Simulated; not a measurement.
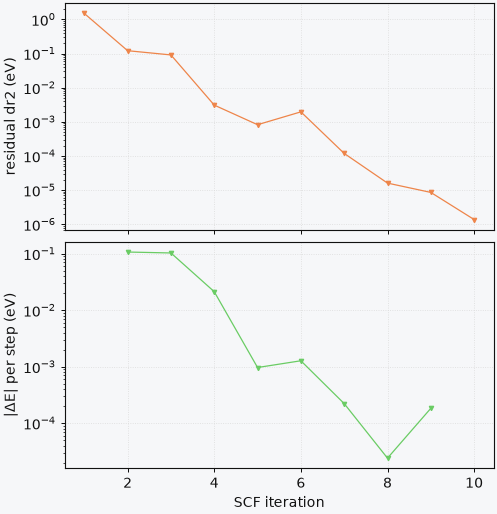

The plot shows the SCF iterations of a calculation: density residual dr2, step-to-step change of the Harris–Foulkes energy. Energy differences below 3 × 10⁻⁶ eV aren't drawn. The starting density is a sum of atomic densities corrected by a trained network.

Cu6SnGe (Pmm2, 16 atoms in the cell); the program, DFT r2SCAN, scalar-relativistic, plane waves, PAW; cutoff 500 eV, 8×8×8 k-mesh, Gaussian smearing of 0.1 eV.

### Did the calculation converge?

It did not finish: the time limit cut it off after 10 iterations. The residual is still falling at the last step (down to 1.4 × 10⁻⁶).

The r2SCAN cell relaxation behind this was stopped at its time limit after 84 s of wall time on 2 threads of AMD EPYC 9R45 (Zen 5). Shared host; development build.
